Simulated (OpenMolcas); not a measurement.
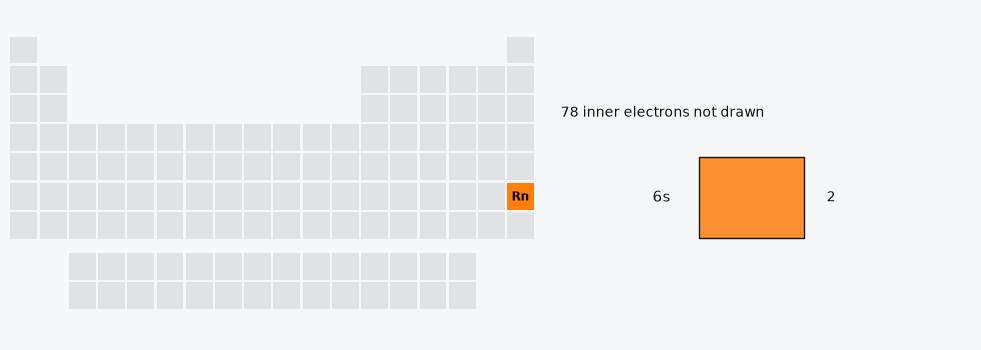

Figure 1. Left, the place of radon in the periodic table; right, the outer shells of the leading configuration of the lowest level: a box for each of the 2l + 1 orbitals, shaded by the share of the shell that is filled, with the electron count at the right.

**Run report: Rn⁶⁺, multiconfigurational calculation**

- system: Rn⁶⁺.
- method: state-averaged SS-RASPT2, IPEA shift 0.25, imaginary shift 0.1 hartree, closed shells 5d correlated, active space 2 electrons in the shells 6s 6p 6d; RAS3 6d with at most 2 electrons, basis ANO-RCC, DKH2 scalar Hamiltonian, spin-orbit coupling by RASSI with atomic mean-field integrals (OpenMolcas)

### Input file
```
&GATEWAY
Coord
1

Rn 0.0 0.0 0.0
Basis=ANO-RCC
Group=XYZ
NoMove
AngMom=0.0 0.0 0.0
AMFI
&SEWARD
&RASSCF
FileOrb=start.orb
Symmetry=1
Spin=3
nActEl=2 0 0
Inactive=20 19
Ras2=1 3
CIRoot=3 3 1
SDav=3
CIMx=300
Iter=120 100
PrWF=0.3
OrbListing=Nothing
MaxOrb=0
Atom
>>> COPY $Project.JobIph JOBPRE
&RASSCF
FileOrb=start.orb
Symmetry=1
Spin=3
nActEl=2 0 2
Inactive=20 19
Ras2=1 3
Ras3=5 0
CIRoot=3 3 1
SDav=18
CIMx=300
Iter=120 100
PrWF=0.3
OrbListing=Nothing
MaxOrb=0
Thrs=2.0e-7 1.0e-1 5.0e-4
Atom
>>> COPY $Project.JobIph JOB001
&RASSCF
FileOrb=start.orb
Symmetry=1
Spin=1
nActEl=2 0 2
Inactive=20 19
Ras2=1 3
Ras3=5 0
CIRoot=7 7 1
SDav=27
CIMx=300
Iter=120 100
PrWF=0.3
OrbListing=Nothing
MaxOrb=0
Thrs=2.0e-7 1.0e-1 5.0e-4
Atom
>>> COPY $Project.JobIph JOB002
&RASSCF
FileOrb=start.orb
Symmetry=2
Spin=3
nActEl=2 0 2
Inactive=20 19
Ras2=1 3
Ras3=5 0
CIRoot=3 3 1
SDav=18
CIMx=300
Iter=120 100
PrWF=0.3
OrbListing=Nothing
MaxOrb=0
Thrs=2.0e-7 1.0e-1 5.0e-4
Atom
>>> COPY $Project.JobIph JOB003
&RASSCF
FileOrb=start.orb
Symmetry=2
Spin=1
nActEl=2 0 2
Inactive=20 19
Ras2=1 3
Ras3=5 0
CIRoot=3 3 1
SDav=18
CIMx=300
Iter=120 100
PrWF=0.3
OrbListing=Nothing
MaxOrb=0
Thrs=2.0e-7 1.0e-1 5.0e-4
Atom
>>> COPY $Project.JobIph JOB004
&RASSI
NrOfJobIphs=4 3 7 3 3
1 2 3
1 2 3 4 5 6 7
1 2 3
1 2 3
IphNames
JOB001
JOB002
JOB003
JOB004
EJob
SpinOrbit
DIPRint=1.0
SOCoupling=1000.0
Subsets=2
MEES
Property=10
'ANGMOM' 1 'ANGMOM' 2 'ANGMOM' 3 'MLTPL  1' 1 'MLTPL  1' 2 'MLTPL  1' 3
'AMFI' 1 'AMFI' 2 'AMFI' 3 'MLTPL  2' 6
SOProperty=3
'ANGMOM' 1 'ANGMOM' 2 'ANGMOM' 3
>>> COPY JOB001 $Project.JobIph
&CASPT2
Multistate=3 1 2 3
Frozen=15 19
IPEA=0.25
Imaginary=0.1
MaxIter=60
WThr=0.0 0.3 0.05
PrWF=0.5
NoMix
>>> COPY JOB002 $Project.JobIph
&CASPT2
Multistate=7 1 2 3 4 5 6 7
Frozen=15 19
IPEA=0.25
Imaginary=0.1
MaxIter=60
WThr=0.0 0.3 0.05
PrWF=0.5
NoMix
>>> COPY JOB003 $Project.JobIph
&CASPT2
Multistate=3 1 2 3
Frozen=15 19
IPEA=0.25
Imaginary=0.1
MaxIter=60
WThr=0.0 0.3 0.05
PrWF=0.5
NoMix
>>> COPY JOB004 $Project.JobIph
&CASPT2
Multistate=3 1 2 3
Frozen=15 19
IPEA=0.25
Imaginary=0.1
MaxIter=60
WThr=0.0 0.3 0.05
PrWF=0.5
NoMix
```

The file start.orb holds starting orbitals from an earlier step. A driver script formed the levels outside the program, from RASSI's spin-orbit matrix and the CASPT2 energies (for multi-state variants, the effective Hamiltonian), averaged over the components of each term or state. The log and the time are those of the CASPT2 step.

Hardware: 1 thread of Intel Xeon (Sapphire Rapids), 16 GiB of memory available, shared host.

Launched with:
```bash
OMP_NUM_THREADS=1 MOLCAS_MEM=2252 MOLCAS_PROJECT=a pymolcas a.inp > a.log  # once for each step of the input, in one work folder
```

### The program's output (extracts)
```
--- CASPT2 ---
Orbital specifications:
      -----------------------

      Symmetry species                           1   2
                                                ag  au
      Frozen orbitals                           15  19
      Inactive orbitals                          5   0
      Active orbitals                            6   3
      Secondary orbitals                        66  50
      Deleted orbitals                           0   0
      Number of basis functions                 92  72
Type of calculation                        MS-CASPT2
      Fock operator                              state-specific
      IPEA shift                                 0.25
      Real shift                                 0.00
      Imaginary shift                            0.10
      The input orbitals will be transformed to quasi-canonical
Reference energy:      -23524.3317353881
      E2 (Non-variational):      -0.4261111807
      Shift correction:          -0.0001039438
      E2 (Variational):          -0.4262151245
      Total energy:          -23524.7579505126
      Residual norm:              0.0000001467
      Reference weight:           0.94508
      Contributions to the CASPT2 correlation energy
      Active & Virtual Only:         -0.0012485085
      One Inactive Excited:          -0.1086825266
      Two Inactive Excited:          -0.3161801456
Reference energy:      -23524.3317353881
      E2 (Non-variational):      -0.4261111927
      Shift correction:          -0.0001039438
      E2 (Variational):          -0.4262151366
      Total energy:          -23524.7579505247
      Residual norm:              0.0000001467
      Reference weight:           0.94508
      Contributions to the CASPT2 correlation energy
      Active & Virtual Only:         -0.0012485086
      One Inactive Excited:          -0.1086825386
      Two Inactive Excited:          -0.3161801456
::    CASPT2 Root  1     Total energy: -23524.75795051
::    CASPT2 Root  2     Total energy: -23524.75795052
::    CASPT2 Root  3     Total energy: -23524.75795053
::    MS-CASPT2 Root  1     Total energy: -23524.75795053
::    MS-CASPT2 Root  2     Total energy: -23524.75795052
::    MS-CASPT2 Root  3     Total energy: -23524.75795051
--- CASPT2 ---
Orbital specifications:
      -----------------------

      Symmetry species                           1   2
                                                ag  au
      Frozen orbitals                           15  19
      Inactive orbitals                          5   0
      Active orbitals                            6   3
      Secondary orbitals                        66  50
      Deleted orbitals                           0   0
      Number of basis functions                 92  72
Type of calculation                        MS-CASPT2
      Fock operator                              state-specific
      IPEA shift                                 0.25
      Real shift                                 0.00
      Imaginary shift                            0.10
      The input orbitals will be transformed to quasi-canonical
Reference energy:      -23525.6505535934
      E2 (Non-variational):      -0.4450332298
      Shift correction:          -0.0000862709
      E2 (Variational):          -0.4451195007
      Total energy:          -23526.0956730941
      Residual norm:              0.0000005215
      Reference weight:           0.94646
      Contributions to the CASPT2 correlation energy
      Active & Virtual Only:         -0.0058185975
      One Inactive Excited:          -0.1242002156
      Two Inactive Excited:          -0.3150144167
Reference energy:      -23524.3632436862
      E2 (Non-variational):      -0.3964425763
      Shift correction:          -0.0000843881
      E2 (Variational):          -0.3965269645
      Total energy:          -23524.7597706506
      Residual norm:              0.0000005116
      Reference weight:           0.95214
      Contributions to the CASPT2 correlation energy
      Active & Virtual Only:         -0.0014638456
      One Inactive Excited:          -0.0793660193
      Two Inactive Excited:          -0.3156127115
::    CASPT2 Root  1     Total energy: -23526.09567309
::    CASPT2 Root  2     Total energy: -23524.75977065
::    CASPT2 Root  3     Total energy: -23524.75985686
::    CASPT2 Root  4     Total energy: -23524.75985685
::    CASPT2 Root  5     Total energy: -23524.75975061
::    CASPT2 Root  6     Total energy: -23524.75985474
::    CASPT2 Root  7     Total energy: -23524.63704987
::    MS-CASPT2 Root  1     Total energy: -23526.09830531
::    MS-CASPT2 Root  2     Total energy: -23524.75985857
::    MS-CASPT2 Root  3     Total energy: -23524.75985693
::    MS-CASPT2 Root  4     Total energy: -23524.75985339
::    MS-CASPT2 Root  5     Total energy: -23524.75977173
::    MS-CASPT2 Root  6     Total energy: -23524.75975040
::    MS-CASPT2 Root  7     Total energy: -23524.63441636
--- CASPT2 ---
Orbital specifications:
      -----------------------

      Symmetry species                           1   2
                                                ag  au
      Frozen orbitals                           15  19
      Inactive orbitals                          5   0
      Active orbitals                            6   3
      Secondary orbitals                        66  50
      Deleted orbitals                           0   0
      Number of basis functions                 92  72
Type of calculation                        MS-CASPT2
      Fock operator                              state-specific
      IPEA shift                                 0.25
      Real shift                                 0.00
      Imaginary shift                            0.10
      The input orbitals will be transformed to quasi-canonical
Reference energy:      -23525.0670731735
      E2 (Non-variational):      -0.4090921241
      Shift correction:          -0.0000752830
      E2 (Variational):          -0.4091674071
      Total energy:          -23525.4762405805
      Residual norm:              0.0000006224
      Reference weight:           0.95210
      Contributions to the CASPT2 correlation energy
      Active & Virtual Only:         -0.0009570001
      One Inactive Excited:          -0.0928893453
      Two Inactive Excited:          -0.3152457787
Reference energy:      -23525.0670731692
      E2 (Non-variational):      -0.4090908741
      Shift correction:          -0.0000752794
      E2 (Variational):          -0.4091661535
      Total energy:          -23525.4762393227
      Residual norm:              0.0000006206
      Reference weight:           0.95210
      Contributions to the CASPT2 correlation energy
      Active & Virtual Only:         -0.0009558229
      One Inactive Excited:          -0.0928892726
      Two Inactive Excited:          -0.3152457787
::    CASPT2 Root  1     Total energy: -23525.47624058
::    CASPT2 Root  2     Total energy: -23525.47623932
::    CASPT2 Root  3     Total energy: -23525.47624052
::    MS-CASPT2 Root  1     Total energy: -23525.47624058
::    MS-CASPT2 Root  2     Total energy: -23525.47624052
::    MS-CASPT2 Root  3     Total energy: -23525.47623932
--- CASPT2 ---
Orbital specifications:
      -----------------------

      Symmetry species                           1   2
                                                ag  au
      Frozen orbitals                           15  19
      Inactive orbitals                          5   0
      Active orbitals                            6   3
      Secondary orbitals                        66  50
      Deleted orbitals                           0   0
      Number of basis functions                 92  72
Type of calculation                        MS-CASPT2
      Fock operator                              state-specific
      IPEA shift                                 0.25
      Real shift                                 0.00
      Imaginary shift                            0.10
      The input orbitals will be transformed to quasi-canonical
Reference energy:      -23524.8823992285
      E2 (Non-variational):      -0.4677692924
      Shift correction:          -0.0001305376
      E2 (Variational):          -0.4678998300
      Total energy:          -23525.3502990586
      Residual norm:              0.0000001664
      Reference weight:           0.93667
      Contributions to the CASPT2 correlation energy
      Active & Virtual Only:         -0.0070049163
      One Inactive Excited:          -0.1455191676
      Two Inactive Excited:          -0.3152452085
Reference energy:      -23524.8823992240
      E2 (Non-variational):      -0.4677698947
      Shift correction:          -0.0001305392
      E2 (Variational):          -0.4679004339
      Total energy:          -23525.3502996578
      Residual norm:              0.0000001664
      Reference weight:           0.93667
      Contributions to the CASPT2 correlation energy
      Active & Virtual Only:         -0.0070049187
      One Inactive Excited:          -0.1455197675
      Two Inactive Excited:          -0.3152452084
::    CASPT2 Root  1     Total energy: -23525.35029906
::    CASPT2 Root  2     Total energy: -23525.35029966
::    CASPT2 Root  3     Total energy: -23525.35029963
::    MS-CASPT2 Root  1     Total energy: -23525.35029966
::    MS-CASPT2 Root  2     Total energy: -23525.35029963
::    MS-CASPT2 Root  3     Total energy: -23525.35029906
```

### Spin-orbit levels, grouped by J and assigned

```csv
Configuration,Level,E (cm⁻¹),LS purity (%),Landé g
6s²,¹S₀,0,100,–
6s 6p,³P°₀,"107,800",100,–
6s 6p,³P°₁,"114,600",87,1.436
6s 6p,³P°₂,"150,100",100,1.501
6s 6p,¹P°₁,"171,000",87,1.065
6p²,³P₀,"246,800",79,–
6p²,³P₁,"280,100",100,1.501
```

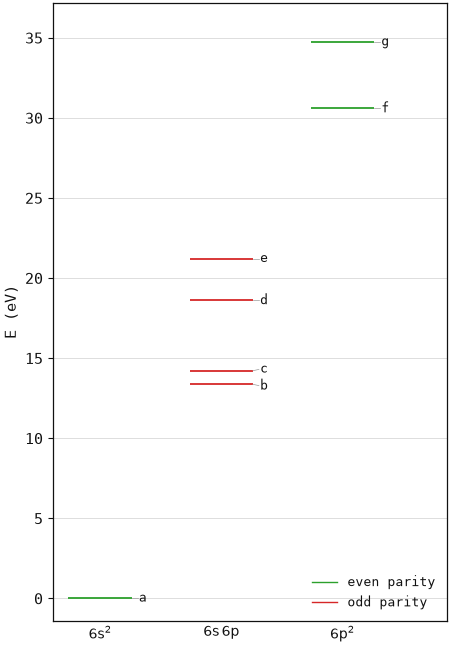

Figure 2. The lowest computed levels of Rn⁶⁺, 7 of them lettered. a: 6s² ¹S₀ at 0; b: 6s 6p ³P°₀ at 13.4 eV; c: 6s 6p ³P°₁ at 14.2 eV; d: 6s 6p ³P°₂ at 18.6 eV; e: 6s 6p ¹P°₁ at 21.2 eV; f: 6p² ³P₀ at 30.6 eV; g: 6p² ³P₁ at 34.7 eV.

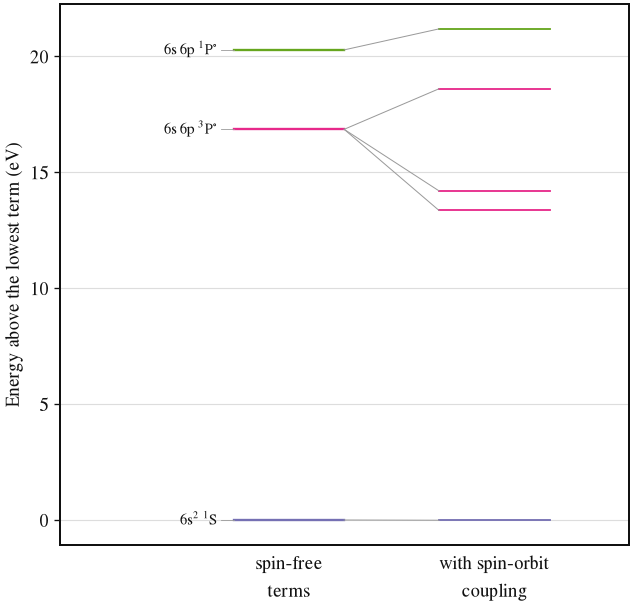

Figure 3. Terms of Rn⁶⁺ (radon, Z = 86) without and with spin-orbit coupling; the J values are left off. 6s² ¹S (at 0) gives the one level J = 0; 6s 6p ³P° (at 16.9 eV) splits over 5.25 eV into J = 0, 1, 2 from the bottom up (normal); 6s 6p ¹P° (at 20.3 eV) gives the one level J = 1. The ground level lies 0.0101 eV below the lowest term.

### Key numbers

```
                                 quantity                     value
                                  outcome                 converged
                             lowest level                   6s² ¹S₀
                      first excited level  6s 6p ³P°₀, 107,813 cm⁻¹
      energy of the lowest spin-free term      −23526.09567 hartree
    energy of the lowest spin-orbit level      −23526.09604 hartree
                CASPT2 correlation energy           −0.4451 hartree
largest spread among components of a term                 23.3 cm⁻¹
                  lowest reference weight                     0.934
                                wall time                      44 s
```

### Remarks

The run is of multi-state type; this report uses its single-state energies. To bear in mind: extra active shells serve correlation only, their own levels not computed; spin-orbit splittings of 6p ions too small; only configurations of the active space are included.
